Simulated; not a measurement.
**GeNO (quartet): one geometry, many settings at a displaced geometry (v1)**

Aim: run GeNO (quartet) at one geometry under a spread of methods and options, and see what each costs and gives.

Program: an electronic-structure code, Gaussian basis. Level of theory: the settings change from run to run. These are calculated values, not measurements.

27 further runs of the same task are left out: 12 that didn't finish, 15 set aside as unsound or not needed.

### Step 1. The geometry

The geometry is a PBE0/def2-TZVP stationary point (not a proven minimum) with its atoms shifted at random (size 0.040 Å). No spin-orbit coupling is included. The filled d shell of Ge may be among the frozen orbitals whatever the setting's name suggests; the logs give the count.

3 atoms, charge 0, spin multiplicity 4.

Atoms are counted from 1 here; the program's logs count them from 0.

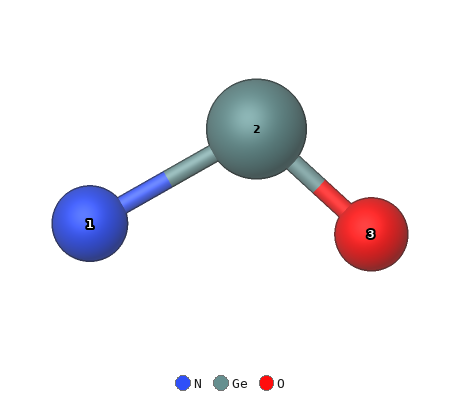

The structure; nitrogen blue, germanium teal, oxygen red; atoms are numbered from 1 in the order of the file.

Geometry (Å):

```csv
atom,x (Å),y (Å),z (Å)
N1,-0.00676,-0.65121,1.71724
Ge2,-0.00759,0.30757,-0.05713
O3,0.04037,-0.82632,-1.24398
```

### Step 2. MP2 on UHF/cc-pVDZ

File in.yaml:

```yaml
crystal:
  periodic: [false, false, false]
  atoms:
    - {symbol: N, position_ang: [-0.006757, -0.651208, 1.717235]}
    - {symbol: Ge, position_ang: [-0.007590, 0.307569, -0.057130]}
    - {symbol: O, position_ang: [0.040374, -0.826316, -1.243976]}
basis:
  gaussian: {orbitals: cc-pVDZ}
magnetization: {spin_polarized: true, initial_magnetization: 3}
correlation: {method: mp2, electrons: valence}
output: {forces: true}
```

On the command line:

```bash
$ dft run in.yaml --threads 1 --pin off --events-out ev --progress --plain --max-ram 2393MiB
```

What it wrote:

```text
Functional definition: HF
  name "HF"
  cite "Fock, Z. Phys. 61, 126 (1930) doi:10.1007/BF01340294"
  parent pbe
  exchange = exact_x
  correlation = 0
597 factors; integrals over basis functions are off by at most 3.9e-4 eV
mean field evaluation 1: about -59983.0610 eV, gradient 3.2e1 eV
mean field evaluation 2: about -59983.0718 eV, gradient 3.2e1 eV
mean field evaluation 4: about -59988.2419 eV, gradient 3.7e0 eV
mean field evaluation 8: about -59988.5012 eV, gradient 3.2e-1 eV
mean field evaluation 16: about -59988.5932 eV, gradient 2.0e0 eV
mean field evaluation 32: about -59987.4386 eV, gradient 2.0e-5 eV
mean field evaluation 64: about -59988.5726 eV, gradient 3.8e-1 eV
mean field evaluation 96: about -59988.6463 eV, gradient 5.0e-1 eV
mean field evaluation 128: about -59988.6612 eV, gradient 2.5e-1 eV
mean field evaluation 160: about -59988.4906 eV, gradient 2.4e-3 eV
mean field evaluation 192: about -59988.5846 eV, gradient 1.3e0 eV
mean field evaluation 224: about -59988.4702 eV, gradient 5.7e-1 eV
mean field -59988.66285529 eV, -2204.5426981557 hartree, gradient 9.4e-6 eV, S^2 3.902949; 15 other end points of the search recorded, 0 dependent functions left out
11 core orbitals not correlated: weight in the atoms' cores, before any rotation towards them, 1.000 or more for the frozen orbitals, at most 0.000 for the correlated occupied ones
reference -59988.66285529 eV, -2204.5426981557 hartree; 14, 11 occupied and 30, 33 virtual orbitals, 597 factors
second order -9.21371252 eV of doubles, -0.00000000 eV of singles
the calculation of the forces begins
Total energy: -59997.87656781 eV, -2204.8812958457 hartree
Atom 0 at    -0.006757    -0.651208     1.717235 Å, force    -0.001870    -0.626580     1.328442 eV/Å
Atom 1 at    -0.007590     0.307569    -0.057130 Å, force     0.055362    -0.686255    -2.559812 eV/Å
Atom 2 at     0.040374    -0.826316    -1.243976 Å, force    -0.053492     1.312835     1.231370 eV/Å
Dipole moment:    -0.022812     0.528448     0.585189 e Å
```

Wall time 12 s (1 thread of Arm Neoverse V1, shared host).

From the report: ⟨S²⟩ of the determinant 3.903 (pure quartet: 3.75).

### Step 3. CASSCF(3,5)/cc-pVDZ

Edit in.yaml of step 2 so:

```diff
@@ -8,4 +8,3 @@
   gaussian: {orbitals: cc-pVDZ}
-magnetization: {spin_polarized: true, initial_magnetization: 3}
-correlation: {method: mp2, electrons: valence}
-output: {forces: true}
+magnetization: {spin_polarized: false, initial_magnetization: 3}
+correlation: {active_space: {window: {electrons: 3, orbitals: 5}, states: [{multiplicity: 4, weights: [1, 1]}]}}
```

Same command.

What it wrote:

```text
Functional definition: HF
  name "HF"
  cite "Fock, Z. Phys. 61, 126 (1930) doi:10.1007/BF01340294"
  parent pbe
  exchange = exact_x
  correlation = 0
1039 factors; integrals over basis functions are off by at most 1.4e-7 eV
mean field evaluation 1: about -59981.8810 eV, gradient 4.6e1 eV
mean field evaluation 2: about -59981.9124 eV, gradient 4.7e1 eV
mean field evaluation 4: about -59983.6987 eV, gradient 3.1e1 eV
mean field evaluation 8: about -59987.9952 eV, gradient 6.9e-1 eV
mean field evaluation 16: about -59988.0225 eV, gradient 1.7e-6 eV
mean field evaluation 32: about -59987.0414 eV, gradient 1.9e0 eV
mean field evaluation 64: about -59987.2622 eV, gradient 7.0e-1 eV
mean field evaluation 96: about -59987.9265 eV, gradient 2.4e0 eV
mean field evaluation 128: about -59986.5485 eV, gradient 3.8e-1 eV
mean field evaluation 160: about -59987.8748 eV, gradient 1.4e0 eV
mean field -59988.10165959 eV, -2204.5220745943 hartree, gradient 7.9e-6 eV, S^2 3.750000; 13 other end points of the search recorded, 0 dependent functions left out
reference -59988.10165959 eV, -2204.5220745943 hartree; 25, 22 occupied and 30, 33 virtual orbitals, 1039 factors
state -59987.68718113 eV, -2204.5068427919 hartree
state -59983.65605167 eV, -2204.3587015165 hartree
the orbitals are reached from a further start. From the first start the search ends at -59984.93957159 eV, -2204.4058700034 hartree
Total energy: -59985.67161640 eV, -2204.4327721542 hartree
```

Run time: 18 s. Hardware: 1 thread of Arm Neoverse V1, shared host.

From the report: 10 determinants; active occupations (of the averaged states) 1.00, 1.00, 0.50, 0.50, 0.00.

### Step 4. CCSDT on UHF/6-31G

File in.yaml:

```yaml
crystal:
  periodic: [false, false, false]
  atoms:
    - {symbol: N, position_ang: [-0.006757, -0.651208, 1.717235]}
    - {symbol: Ge, position_ang: [-0.007590, 0.307569, -0.057130]}
    - {symbol: O, position_ang: [0.040374, -0.826316, -1.243976]}
basis:
  gaussian: {orbitals: 6-31G, fitting: {mean_field: def2-universal-jkfit}}
magnetization: {spin_polarized: true, initial_magnetization: 3}
correlation: {method: ccsdt, electrons: outside_noble_gas}
```

The command is unchanged.

What it wrote:

```text
Functional definition: HF
  name "HF"
  cite "Fock, Z. Phys. 61, 126 (1930) doi:10.1007/BF01340294"
  parent pbe
  exchange = exact_x
  correlation = 0
420 factors; integrals over basis functions are off by at most 2.8e-3 eV
mean field evaluation 1: about -59973.3557 eV, gradient 3.2e1 eV
mean field evaluation 2: about -59968.1561 eV, gradient 5.0e1 eV
mean field evaluation 4: about -59978.9230 eV, gradient 1.5e0 eV
mean field evaluation 8: about -59979.0035 eV, gradient 2.6e-1 eV
mean field evaluation 16: about -59979.1577 eV, gradient 5.5e-3 eV
mean field evaluation 32: about -59979.0084 eV, gradient 3.6e-3 eV
mean field evaluation 64: about -59976.3973 eV, gradient 7.9e-1 eV
mean field evaluation 96: about -59978.0443 eV, gradient 9.7e-1 eV
mean field evaluation 128: about -59978.9119 eV, gradient 2.9e0 eV
mean field evaluation 160: about -59975.7218 eV, gradient 3.9e0 eV
mean field evaluation 192: about -59976.4013 eV, gradient 2.0e-1 eV
mean field evaluation 224: about -59979.0806 eV, gradient 1.7e-1 eV
mean field evaluation 256: about -59975.4394 eV, gradient 3.3e-2 eV
mean field evaluation 288: about -59977.3604 eV, gradient 2.5e-3 eV
mean field evaluation 320: about -59978.7569 eV, gradient 1.1e0 eV
mean field evaluation 352: about -59978.8650 eV, gradient 2.2e-1 eV
mean field evaluation 384: about -59977.3893 eV, gradient 3.2e-1 eV
mean field evaluation 416: about -59975.4750 eV, gradient 8.6e-1 eV
mean field evaluation 448: about -59975.4317 eV, gradient 2.3e-1 eV
mean field evaluation 480: about -59976.7354 eV, gradient 9.9e-1 eV
mean field evaluation 512: about -59975.9397 eV, gradient 2.6e0 eV
mean field evaluation 544: about -59976.2728 eV, gradient 5.4e-1 eV
mean field evaluation 576: about -59975.5735 eV, gradient 2.4e-2 eV
mean field evaluation 608: about -59976.1963 eV, gradient 3.0e0 eV
mean field evaluation 640: about -59976.1939 eV, gradient 3.0e0 eV
mean field evaluation 672: about -59974.2079 eV, gradient 2.4e-1 eV
mean field evaluation 704: about -59973.7549 eV, gradient 9.2e-3 eV
mean field evaluation 736: about -59977.7244 eV, gradient 2.0e0 eV
mean field evaluation 768: about -59976.3993 eV, gradient 2.0e-3 eV
mean field evaluation 800: about -59976.8076 eV, gradient 2.1e-1 eV
mean field evaluation 832: about -59975.6002 eV, gradient 4.1e-2 eV
mean field evaluation 864: about -59975.4007 eV, gradient 7.2e-1 eV
mean field evaluation 896: about -59975.5695 eV, gradient 1.7e-1 eV
mean field evaluation 928: about -59978.8334 eV, gradient 5.5e-1 eV
mean field evaluation 960: about -59976.8112 eV, gradient 2.0e-4 eV
mean field -59979.15769592 eV, -2204.1933899919 hartree, gradient 3.2e-6 eV, S^2 3.921341; 24 other end points of the search recorded, 0 dependent functions left out
determinant -59979.15769592 eV, -2204.1933899919 hartree, with singles and doubles -59985.79575167 eV, -2204.4373340413 hartree
determinant -59979.08247399 eV, -2204.1906256370 hartree, with singles and doubles -59985.77053507 eV, -2204.4364073483 hartree
determinant -59979.00842624 eV, -2204.1879044324 hartree, with singles and doubles -59985.79731897 eV, -2204.4373916383 hartree
determinant -59977.90276130 eV, -2204.1472719953 hartree, with singles and doubles -59983.46852350 eV, -2204.3518099834 hartree
determinant -59977.43729303 eV, -2204.1301663518 hartree, with singles and doubles -59983.30052468 eV, -2204.3456361405 hartree
determinant -59977.36040503 eV, -2204.1273407698 hartree, with singles and doubles -59983.41710560 eV, -2204.3499204105 hartree
determinant -59976.99523383 eV, -2204.1139209756 hartree, with singles and doubles -59982.17657617 eV, -2204.3043317946 hartree
determinant -59976.83435901 eV, -2204.1080089351 hartree, with singles and doubles -59983.27342281 eV, -2204.3446401652 hartree
determinant -59976.81116443 eV, -2204.1071565499 hartree, with singles and doubles -59982.71371380 eV, -2204.3240712387 hartree
determinant -59976.39932528 eV, -2204.0920217405 hartree, with singles and doubles -59982.23157561 eV, -2204.3063529869 hartree
determinant -59975.69609738 eV, -2204.0661785919 hartree, with singles and doubles -59981.77015417 eV, -2204.2893960615 hartree
determinant -59979.15769592 eV, -2204.1933899919 hartree, with singles and doubles -59985.85238918 eV, -2204.4394154311 hartree
determinant -59979.08247399 eV, -2204.1906256370 hartree, with singles and doubles -59985.82493001 eV, -2204.4384063255 hartree
determinant -59979.00842624 eV, -2204.1879044324 hartree, with singles and doubles -59985.80755955 eV, -2204.4377679729 hartree
16 core orbitals not correlated: weight in the atoms' cores, before any rotation towards them, 0.959 or more for the frozen orbitals, at most 0.040 for the correlated occupied ones
reference -59979.15769592 eV, -2204.1933899919 hartree; 9, 6 occupied and 22, 25 virtual orbitals, 420 factors
second order -5.43002720 eV of doubles, -0.00000000 eV of singles
cycle   1  -5.60475475 eV  change   -1.7e-1 eV  update   1.5e-1
cycle   2  -6.12942120 eV  change   -5.2e-1 eV  update   8.5e-2
cycle   3  -6.65382120 eV  change   -5.2e-1 eV  update   7.5e-2
cycle   4  -6.78228653 eV  change   -1.3e-1 eV  update   4.9e-2
cycle   5  -6.89629869 eV  change   -1.1e-1 eV  update   3.8e-2
cycle   6  -6.98041971 eV  change   -8.4e-2 eV  update   2.2e-2
cycle   7  -7.02380080 eV  change   -4.3e-2 eV  update   1.3e-2
cycle   8  -7.01626397 eV  change    7.5e-3 eV  update   6.3e-3
cycle   9  -7.02728322 eV  change   -1.1e-2 eV  update   3.8e-3
cycle  10  -7.02928515 eV  change   -2.0e-3 eV  update   2.1e-3
cycle  11  -7.02693485 eV  change    2.4e-3 eV  update   1.4e-3
cycle  12  -7.02911105 eV  change   -2.2e-3 eV  update   9.4e-4
cycle  13  -7.02852492 eV  change    5.9e-4 eV  update   5.6e-4
cycle  14  -7.02950606 eV  change   -9.8e-4 eV  update   3.9e-4
cycle  15  -7.02959989 eV  change   -9.4e-5 eV  update   2.6e-4
cycle  16  -7.02980871 eV  change   -2.1e-4 eV  update   1.7e-4
cycle  17  -7.02995964 eV  change   -1.5e-4 eV  update   1.2e-4
cycle  18  -7.02999249 eV  change   -3.3e-5 eV  update   8.0e-5
cycle  19  -7.02994997 eV  change    4.3e-5 eV  update   5.1e-5
cycle  20  -7.02993109 eV  change    1.9e-5 eV  update   3.1e-5
cycle  21  -7.02990265 eV  change    2.8e-5 eV  update   2.0e-5
cycle  22  -7.02989313 eV  change    9.5e-6 eV  update   1.2e-5
cycle  23  -7.02990052 eV  change   -7.4e-6 eV  update   8.3e-6
cycle  24  -7.02991101 eV  change   -1.0e-5 eV  update   5.4e-6
cycle  25  -7.02991673 eV  change   -5.7e-6 eV  update   3.5e-6
cycle  26  -7.02992407 eV  change   -7.3e-6 eV  update   2.3e-6
cycle  27  -7.02992700 eV  change   -2.9e-6 eV  update   1.3e-6
cycle  28  -7.02992740 eV  change   -4.0e-7 eV  update   7.8e-7
Total energy: -59986.18762332 eV, -2204.4517350587 hartree
```

It took 43 s on 1 thread of Arm Neoverse V1, shared host.

From the report: ⟨S²⟩ of the determinant 3.921 (pure quartet: 3.75); correlation -7.0299 eV; T1 0.103; largest double amplitude 0.13.

### Step 5. BCCD on ROHF/cc-pVDZ

File in.yaml:

```yaml
crystal:
  periodic: [false, false, false]
  atoms:
    - {symbol: N, position_ang: [-0.006757, -0.651208, 1.717235]}
    - {symbol: Ge, position_ang: [-0.007590, 0.307569, -0.057130]}
    - {symbol: O, position_ang: [0.040374, -0.826316, -1.243976]}
basis:
  gaussian: {orbitals: cc-pVDZ}
magnetization: {spin_polarized: false, initial_magnetization: 3}
correlation: {method: bccd, electrons: outside_noble_gas, diis_vectors: 12}
output: {forces: true}
```

Launched as before.

What it wrote:

```text
Functional definition: HF
  name "HF"
  cite "Fock, Z. Phys. 61, 126 (1930) doi:10.1007/BF01340294"
  parent pbe
  exchange = exact_x
  correlation = 0
597 factors; integrals over basis functions are off by at most 3.9e-4 eV
mean field evaluation 1: about -59981.9072 eV, gradient 4.6e1 eV
mean field evaluation 2: about -59981.9181 eV, gradient 4.6e1 eV
mean field evaluation 4: about -59983.6934 eV, gradient 3.1e1 eV
mean field evaluation 8: about -59988.0158 eV, gradient 7.2e-1 eV
mean field evaluation 16: about -59981.9067 eV, gradient 4.6e1 eV
mean field evaluation 32: about -59988.0084 eV, gradient 1.9e-1 eV
mean field evaluation 64: about -59988.1015 eV, gradient 4.4e-2 eV
mean field evaluation 96: about -59985.6451 eV, gradient 4.5e0 eV
mean field evaluation 128: about -59988.0888 eV, gradient 2.9e-1 eV
mean field evaluation 160: about -59987.9983 eV, gradient 8.0e-1 eV
mean field evaluation 192: about -59986.5473 eV, gradient 3.5e-1 eV
mean field evaluation 224: about -59984.3838 eV, gradient 1.1e1 eV
mean field evaluation 256: about -59985.6109 eV, gradient 7.2e-1 eV
mean field evaluation 288: about -59980.5066 eV, gradient 3.4e0 eV
mean field evaluation 320: about -59983.2062 eV, gradient 1.5e0 eV
mean field evaluation 352: about -59988.1013 eV, gradient 5.1e-2 eV
mean field evaluation 384: about -59986.5526 eV, gradient 1.2e-3 eV
mean field evaluation 416: about -59986.4283 eV, gradient 1.7e-1 eV
mean field evaluation 448: about -59983.0684 eV, gradient 4.2e-1 eV
mean field evaluation 480: about -59981.4503 eV, gradient 3.7e-1 eV
mean field evaluation 512: about -59982.9441 eV, gradient 6.0e-2 eV
mean field evaluation 544: about -59982.9277 eV, gradient 2.6e-3 eV
mean field evaluation 576: about -59982.5987 eV, gradient 1.8e-3 eV
mean field evaluation 608: about -59981.6632 eV, gradient 4.2e-2 eV
mean field evaluation 640: about -59981.6939 eV, gradient 1.3e-1 eV
mean field evaluation 672: about -59981.2219 eV, gradient 1.6e0 eV
mean field evaluation 704: about -59980.0239 eV, gradient 1.6e0 eV
mean field evaluation 736: about -59980.3986 eV, gradient 1.5e1 eV
mean field evaluation 768: about -59986.4987 eV, gradient 1.3e0 eV
mean field evaluation 800: about -59986.1503 eV, gradient 2.7e0 eV
mean field evaluation 832: about -59985.6324 eV, gradient 1.1e-2 eV
mean field evaluation 864: about -59988.1014 eV, gradient 2.0e-4 eV
mean field evaluation 896: about -59985.6193 eV, gradient 6.3e-2 eV
mean field -59988.10143859 eV, -2204.5220664725 hartree, gradient 3.0e-6 eV, S^2 3.750000; 17 other end points of the search recorded, 0 dependent functions left out
mean field evaluation 928: about -59988.6622 eV, gradient 8.4e-2 eV
mean field evaluation 960: about -59988.6562 eV, gradient 1.5e-1 eV
mean field evaluation 992: about -59988.4889 eV, gradient 1.1e-1 eV
mean field evaluation 1024: about -59988.6617 eV, gradient 6.7e-2 eV
mean field evaluation 1056: about -59988.5846 eV, gradient 1.3e0 eV
determinant -59988.10143859 eV, -2204.5220664725 hartree, with singles and doubles -59998.75887217 eV, -2204.9137199329 hartree
determinant -59988.02227119 eV, -2204.5191571243 hartree, with singles and doubles -59998.85436135 eV, -2204.9172290953 hartree
determinant -59987.76146021 eV, -2204.5095724978 hartree, with singles and doubles -59998.85820211 eV, -2204.9173702406 hartree
determinant -59987.17101430 eV, -2204.4878740107 hartree, with singles and doubles -59996.65375410 eV, -2204.8363582705 hartree
determinant -59986.55255035 eV, -2204.4651458796 hartree, with singles and doubles -59996.46682439 eV, -2204.8294887304 hartree
determinant -59986.42852354 eV, -2204.4605879785 hartree, with singles and doubles -59997.57646338 eV, -2204.8702672112 hartree
determinant -59985.63242827 eV, -2204.4313320170 hartree, with singles and doubles -59995.33007820 eV, -2204.7877140784 hartree
determinant -59985.52035996 eV, -2204.4272135826 hartree, with singles and doubles -59996.22718247 eV, -2204.8206820525 hartree
determinant -59988.10143859 eV, -2204.5220664725 hartree, with singles and doubles -59998.84330248 eV, -2204.9168226894 hartree
determinant -59988.02227119 eV, -2204.5191571243 hartree, with singles and doubles -59998.88987923 eV, -2204.9185343536 hartree
determinant -59987.76146021 eV, -2204.5095724978 hartree, with singles and doubles -59998.87409138 eV, -2204.9179541608 hartree
16 core orbitals not correlated: weight in the atoms' cores, before any rotation towards them, 0.987 or more for the frozen orbitals, at most 0.013 for the correlated occupied ones
reference -59987.76146022 eV, -2204.5095724978 hartree; 9, 6 occupied and 30, 33 virtual orbitals, 597 factors
second order -10.35581081 eV of doubles, -0.32935488 eV of singles
cycle   1  -11.01346682 eV  change    9.9e-2 eV  update   3.7e-2
cycle   2  -11.07431778 eV  change   -6.1e-2 eV  update   1.4e-2
cycle   3  -11.06743980 eV  change    6.9e-3 eV  update   9.0e-3
cycle   4  -11.05973639 eV  change    7.7e-3 eV  update   6.1e-3
cycle   5  -11.06387571 eV  change   -4.1e-3 eV  update   4.2e-3
cycle   6  -11.06017218 eV  change    3.7e-3 eV  update   2.4e-3
cycle   7  -11.06038172 eV  change   -2.1e-4 eV  update   1.4e-3
cycle   8  -11.05900965 eV  change    1.4e-3 eV  update   8.1e-4
cycle   9  -11.05918688 eV  change   -1.8e-4 eV  update   4.5e-4
cycle  10  -11.05895031 eV  change    2.4e-4 eV  update   2.6e-4
cycle  11  -11.05891611 eV  change    3.4e-5 eV  update   1.5e-4
cycle  12  -11.05893828 eV  change   -2.2e-5 eV  update   8.8e-5
cycle  13  -11.05895037 eV  change   -1.2e-5 eV  update   5.1e-5
cycle  14  -11.05894482 eV  change    5.5e-6 eV  update   3.1e-5
cycle  15  -11.05896597 eV  change   -2.1e-5 eV  update   1.8e-5
cycle  16  -11.05895753 eV  change    8.4e-6 eV  update   9.5e-6
cycle  17  -11.05896081 eV  change   -3.3e-6 eV  update   4.7e-6
cycle  18  -11.05896100 eV  change   -1.9e-7 eV  update   2.8e-6
cycle  19  -11.05895961 eV  change    1.4e-6 eV  update   1.6e-6
cycle  20  -11.05896060 eV  change   -9.9e-7 eV  update   8.4e-7
WARN: the results are in doubt because among natural orbitals full CI differs from the method by -0.273 eV
the calculation of the forces begins
Total energy: -59998.82042081 eV, -2204.9159818037 hartree
Atom 0 at    -0.006757    -0.651208     1.717235 Å, force     0.001683    -0.575823     0.982940 eV/Å
Atom 1 at    -0.007590     0.307569    -0.057130 Å, force    -0.026653     1.189757    -0.410268 eV/Å
Atom 2 at     0.040374    -0.826316    -1.243976 Å, force     0.024970    -0.613934    -0.572673 eV/Å
Dipole moment:    -0.017470     0.431692     0.396552 e Å
In doubt: among natural orbitals full CI differs from the method by -0.273 eV
```

Run time: 32 s. Hardware: 1 thread of Arm Neoverse V1, shared host.

From the report: correlation -11.0590 eV; largest double amplitude 0.07. The program marks this result as in doubt; its last lines say why.

### Step 6. All runs side by side

 † marks a result that the program doubts.

```
                                       level         correlated  functions  energy (eV)  time
                          MP2 on UHF/cc-pVDZ            valence         55  -59997.8766  12 s
CASSCF(3,5)/cc-pVDZ (mean of several states)                            55  -59985.6716  18 s
                          CCSDT on UHF/6-31G  outside noble gas         47  -59986.1876  43 s
                      BCCD on ROHF/cc-pVDZ †  outside noble gas         55  -59998.8204  32 s
```

### Step 7. What came out

| quantity | value |
| --- | --- |
| runs | 4 |
| quickest | MP2 on UHF/cc-pVDZ, 12 s |
| slowest | CCSDT on UHF/6-31G, 43 s |

In words: Total energies in different bases, with other cores or another treatment of relativity can't be set against each other. CCSDT on UHF/6-31G took 4 times as long as MP2 on UHF/cc-pVDZ; the jobs differ in more than the method.
